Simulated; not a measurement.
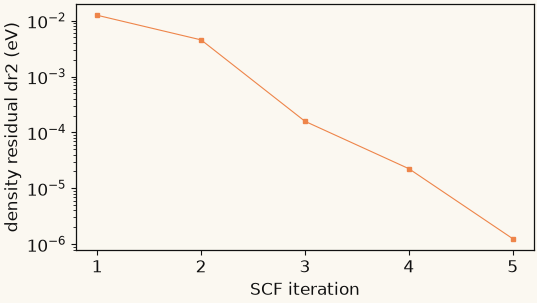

The plot shows the SCF iterations of a calculation: density residual dr2. The starting density is a sum of atomic densities corrected by a trained network.

TiSi2 (Cm, 3 atoms in the cell); DFT PBEsol, scalar-relativistic, plane waves, PAW; cutoff 420 eV, 22×22×22 k-mesh, Gaussian smearing of 0.15 eV.

Q: Did the calculation converge?

A: It did not finish: the time limit cut it off after 5 iterations. The residual is still falling at the last step (down to 1.3 × 10⁻⁶).

Cost: the PBEsol single point behind this was stopped at its time limit after 2.9 min of wall time on one thread of Arm Neoverse V1. Shared host; development build.
